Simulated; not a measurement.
# BeGaH (singlet): correlated methods under varied settings at distance Ga1–Be2 = 2.524 Å

What do other methods and options give for BeGaH (singlet) at this geometry, and how long do they take?

Computed with an electronic-structure code, Gaussian basis. Level: the settings change from run to run.

31 further runs of the same task are left out: 10 for a known fault of the program, 16 that didn't finish, 5 set aside as unsound or not needed.

## (1) The geometry

The geometry derives from a PBE0/def2-TZVP stationary point (not a proven minimum). One bond is set to the value named and the two fragments are kept rigid. No spin-orbit coupling is included. The filled d shell of Ga may be among the frozen orbitals whatever the setting's name suggests; the logs give the count.

3 atoms, charge 0, spin multiplicity 1.

Atoms are counted from 1 here; the program's logs count them from 0.

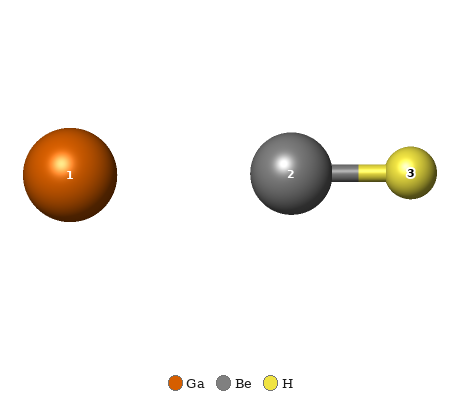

The structure; gallium orange, beryllium grey, hydrogen yellow; atoms are numbered from 1 in the order of the file.

Geometry (Å):

```
atom   x (Å)   y (Å)    z (Å)
 Ga1  0.0000  0.0000   2.1355
 Be2  0.0000  0.0000  -0.3881
  H3  0.0000  0.0000  -1.7474
```

## (2) MP2 on RHF/def2-SVPD

The input, in.yaml:

```yaml
crystal:
  periodic: [false, false, false]
  atoms:
    - {symbol: Ga, position_ang: [0.000000, 0.000000, 2.135516]}
    - {symbol: Be, position_ang: [0.000000, 0.000000, -0.388073]}
    - {symbol: H, position_ang: [0.000000, 0.000000, -1.747443]}
basis:
  gaussian: {orbitals: def2-SVPD, fitting: {mean_field: def2-universal-jkfit}}
magnetization: {spin_polarized: false}
correlation: {method: mp2, electrons: outside_noble_gas}
```

Launch:

```sh
dft run in.yaml --threads 1 --pin off --events-out ev --progress --plain --max-ram 2393MiB
```

Standard output:

```text
Functional definition: HF
  name "HF"
  cite "Fock, Z. Phys. 61, 126 (1930) doi:10.1007/BF01340294"
  parent pbe
  exchange = exact_x
  correlation = 0
335 factors; integrals over basis functions are off by at most 4.1e-1 eV
mean field evaluation 1: about -52738.9318 eV, gradient 9.0e0 eV
mean field evaluation 2: about -52739.6550 eV, gradient 3.1e0 eV
mean field evaluation 4: about -52739.7528 eV, gradient 3.2e-1 eV
mean field evaluation 8: about -52739.7545 eV, gradient 8.2e-7 eV
mean field -52739.75445450 eV, -1938.1502279134 hartree, gradient 8.2e-7 eV, S^2 0.000000; 0 other end points of the search recorded, 0 dependent functions left out; unrestricted orbitals would lower it
15 core orbitals not correlated: weight in the atoms' cores, before any rotation towards them, 1.000 or more for the frozen orbitals, at most 0.000 for the correlated occupied ones
reference -52739.75445450 eV, -1938.1502279134 hartree; 3, 3 occupied and 40, 40 virtual orbitals, 335 factors
second order -1.99564091 eV of doubles, -0.00000000 eV of singles
Total energy: -52741.75009541 eV, -1938.2235663641 hartree
```

Wall time 0.3 s (1 thread of Arm Neoverse V1, shared host).

## (3) MP2 on UHF/6-31G*

The input, in.yaml:

```yaml
crystal:
  periodic: [false, false, false]
  atoms:
    - {symbol: Ga, position_ang: [0.000000, 0.000000, 2.135516]}
    - {symbol: Be, position_ang: [0.000000, 0.000000, -0.388073]}
    - {symbol: H, position_ang: [0.000000, 0.000000, -1.747443]}
basis:
  gaussian: {orbitals: "6-31G*"}
magnetization: {spin_polarized: true, initial_magnetization: 0}
hamiltonian: {pseudopotentials: {relativity: scalar}}
correlation: {method: mp2, electrons: valence}
accuracy: high
```

Same command.

Standard output, cut to the lines that bear on the results:

```text
Functional definition: HF
  name "HF"
  cite "Fock, Z. Phys. 61, 126 (1930) doi:10.1007/BF01340294"
  parent pbe
[...]
874 factors; integrals over basis functions are off by at most 4.3e-9 eV
[...]
mean field -53154.19841409 eV, -1953.3807625083 hartree, gradient 3.4e-8 eV, S^2 0.489993; 9 other end points of the search recorded, 0 dependent functions left out
9 core orbitals not correlated, not the lowest: weight in the atoms' cores, before any rotation towards them, 1.000 or more for the frozen orbitals, at most 0.000 for the correlated occupied ones
reference -53154.19841409 eV, -1953.3807625083 hartree; 9, 9 occupied and 34, 34 virtual orbitals, 874 factors
second order -7.01118132 eV of doubles, -0.00000000 eV of singles
Total energy: -53161.20959541 eV, -1953.6384186693 hartree
Relativity: scalar
```

Wall time 2.5 s (1 thread of Arm Neoverse V1, shared host).

From the report: ⟨S²⟩ of the determinant 0.490 (pure singlet: 0.00).

## (4) BCCD on RHF/pcseg-2

The input, in.yaml:

```yaml
crystal:
  periodic: [false, false, false]
  atoms:
    - {symbol: Ga, position_ang: [0.000000, 0.000000, 2.135516]}
    - {symbol: Be, position_ang: [0.000000, 0.000000, -0.388073]}
    - {symbol: H, position_ang: [0.000000, 0.000000, -1.747443]}
basis:
  gaussian: {orbitals: pcseg-2, fitting: {mean_field: def2-universal-jkfit}}
magnetization: {spin_polarized: false}
correlation: {method: bccd, electrons: outside_noble_gas, diis_vectors: 4}
```

Launched as before.

Standard output, cut to the lines that bear on the results:

```text
Functional definition: HF
  name "HF"
  cite "Fock, Z. Phys. 61, 126 (1930) doi:10.1007/BF01340294"
  parent pbe
[...]
335 factors; integrals over basis functions are off by at most 1.3e0 eV
[...]
mean field -52747.14108637 eV, -1938.4216816277 hartree, gradient 4.7e-7 eV, S^2 0.000000; 2 other end points of the search recorded, 0 dependent functions left out; unrestricted orbitals would lower it
[...]
determinant -52747.14108637 eV, -1938.4216816277 hartree, with singles and doubles -52750.38358891 eV, -1938.5408413983 hartree
determinant -52743.66808963 eV, -1938.2940513516 hartree, with singles and doubles -52747.07852311 eV, -1938.4193824704 hartree
15 core orbitals not correlated: weight in the atoms' cores, before any rotation towards them, 1.000 or more for the frozen orbitals, at most 0.000 for the correlated occupied ones
reference -52747.14108637 eV, -1938.4216816277 hartree; 3, 3 occupied and 54, 54 virtual orbitals, 335 factors
second order -2.38787620 eV of doubles, -0.00000000 eV of singles
cycle   1  -3.14875029 eV  change   -1.5e-1 eV  update   2.3e-2
[...]
cycle  11  -3.15513367 eV  change    1.2e-6 eV  update   4.5e-6
Total energy: -52750.29622003 eV, -1938.5376306513 hartree
```

It took 1.4 s on 1 thread of Arm Neoverse V1, shared host.

From the report: correlation -3.1551 eV; largest double amplitude 0.08.

## (5) CCSD/cc-pVDZ

The input, in.yaml:

```yaml
crystal:
  periodic: [false, false, false]
  atoms:
    - {symbol: Ga, position_ang: [0.000000, 0.000000, 2.135516]}
    - {symbol: Be, position_ang: [0.000000, 0.000000, -0.388073]}
    - {symbol: H, position_ang: [0.000000, 0.000000, -1.747443]}
basis:
  gaussian: {orbitals: cc-pVDZ}
magnetization: {spin_polarized: true, initial_magnetization: 0}
hamiltonian: {xc: {name: B3LYP}}
correlation: {method: ccsd, electrons: all}
output: {forces: true}
```

The command is unchanged.

Standard output, cut to the lines that bear on the results:

```text
Functional definition: B3LYP
  name "B3LYP"
  cite "Stephens, Devlin, Chabalowski & Frisch, J. Phys. Chem. 98, 11623 (1994) doi:10.1021/j100096a001"
  cite "Becke, Phys. Rev. A 38, 3098 (1988) doi:10.1103/PhysRevA.38.3098"
  cite "Lee, Yang & Parr, Phys. Rev. B 37, 785 (1988) doi:10.1103/PhysRevB.37.785"
  cite "Vosko, Wilk & Nusair, Can. J. Phys. 58, 1200 (1980) doi:10.1139/p80-159"
[...]
498 factors; integrals over basis functions are off by at most 6.7e-4 eV
[...]
mean field -52794.49377906 eV, -1940.1618609873 hartree, gradient 1.3e-6 eV, S^2 0.000000; 4 other end points of the search recorded, 0 dependent functions left out
reference -52745.69587935 eV, -1938.3685712494 hartree; 18, 18 occupied and 28, 28 virtual orbitals, 498 factors
second order -3.09698390 eV of doubles, -0.29959813 eV of singles
cycle   1  -3.69736267 eV  change   -3.1e-1 eV  update   8.1e-2
[...]
cycle  15  -4.01199714 eV  change    1.3e-7 eV  update   8.2e-8
[...]
Total energy: -52749.70787649 eV, -1938.5160094247 hartree
Atom 0 at     0.000000     0.000000     2.135516 Å, force    -0.000000     0.000000    -0.070081 eV/Å
Atom 1 at     0.000000     0.000000    -0.388073 Å, force     0.000000     0.000000     0.053408 eV/Å
Atom 2 at     0.000000     0.000000    -1.747443 Å, force    -0.000000    -0.000000     0.016674 eV/Å
Dipole moment:    -0.000000    -0.000000     0.104778 e Å
```

Wall time 20 s (1 thread of Arm Neoverse V1, shared host); peak memory 0.25 GiB.

From the report: ⟨S²⟩ of the determinant 0.000 (pure singlet: 0.00); correlation -4.0120 eV; T1 0.010; largest double amplitude 0.09. The orbitals are Kohn-Sham ones, so correlation energy and T1 don't compare with those on Hartree-Fock orbitals.

## (6) CCSDT(Q)/B on RHF/aug-cc-pVDZ

The input, in.yaml:

```yaml
crystal:
  periodic: [false, false, false]
  atoms:
    - {symbol: Ga, position_ang: [0.000000, 0.000000, 2.135516]}
    - {symbol: Be, position_ang: [0.000000, 0.000000, -0.388073]}
    - {symbol: H, position_ang: [0.000000, 0.000000, -1.747443]}
basis:
  gaussian: {orbitals: aug-cc-pVDZ}
magnetization: {spin_polarized: false}
correlation: {method: ccsdt_q_b, electrons: outside_noble_gas}
output: {forces: true}
```

The command is unchanged.

Standard output, cut to the lines that bear on the results:

```text
Functional definition: HF
  name "HF"
  cite "Fock, Z. Phys. 61, 126 (1930) doi:10.1007/BF01340294"
  parent pbe
[...]
1155 factors; integrals over basis functions are off by at most 1.8e-7 eV
[...]
mean field -52746.09014319 eV, -1938.3830601780 hartree, gradient 2.7e-6 eV, S^2 0.000000; 2 other end points of the search recorded, 0 dependent functions left out; unrestricted orbitals would lower it
determinant -52746.09014319 eV, -1938.3830601780 hartree, with singles and doubles -52749.16337847 eV, -1938.4959994918 hartree
determinant -52742.61110991 eV, -1938.2552080635 hartree, with singles and doubles -52745.87936203 eV, -1938.3753141135 hartree
15 core orbitals not correlated: weight in the atoms' cores, before any rotation towards them, 1.000 or more for the frozen orbitals, at most 0.000 for the correlated occupied ones
reference -52746.09014319 eV, -1938.3830601780 hartree; 3, 3 occupied and 50, 50 virtual orbitals, 1155 factors
second order -2.21055999 eV of doubles, -0.00000000 eV of singles
cycle   1  -2.75609769 eV  change   -5.5e-1 eV  update   8.0e-2
[...]
cycle  17  -3.12574763 eV  change    2.3e-7 eV  update   2.1e-7
perturbative correction -0.00385916 eV, -0.0001418215 hartree
[...]
Total energy: -52749.21974998 eV, -1938.4980711064 hartree
Atom 0 at     0.000000     0.000000     2.135516 Å, force     0.000000    -0.000000     0.054696 eV/Å
Atom 1 at     0.000000     0.000000    -0.388073 Å, force     0.000000    -0.000000    -0.023757 eV/Å
Atom 2 at     0.000000     0.000000    -1.747443 Å, force     0.000000     0.000000    -0.030939 eV/Å
Dipole moment:     0.000000    -0.000000     0.122015 e Å
```

Wall time 89 s (1 thread of Arm Neoverse V1, shared host); peak memory 1.5 GiB.

From the report: correlation -3.1296 eV; T1 0.015; largest double amplitude 0.06.

## (7) All runs side by side

```
                             level         correlated  functions  energy (eV)   time
              MP2 on RHF/def2-SVPD  outside noble gas         58  -52741.7501  0.3 s
MP2 on UHF/6-31G* (relativity set)            valence         52  -53161.2096  2.5 s
               BCCD on RHF/pcseg-2  outside noble gas         72  -52750.2962  1.4 s
  CCSD/cc-pVDZ (on B3LYP orbitals)                all         46  -52749.7079   20 s
     CCSDT(Q)/B on RHF/aug-cc-pVDZ  outside noble gas         68  -52749.2197   89 s
```

## (8) Summary of results

| quantity | value |
| --- | --- |
| runs | 5 |
| quickest | MP2 on RHF/def2-SVPD, 0.3 s |
| slowest | CCSDT(Q)/B on RHF/aug-cc-pVDZ, 89 s |

Total energies in different bases, with other cores or another treatment of relativity can't be set against each other. CCSDT(Q)/B on RHF/aug-cc-pVDZ took 297 times as long as MP2 on RHF/def2-SVPD; the jobs differ in more than the method.
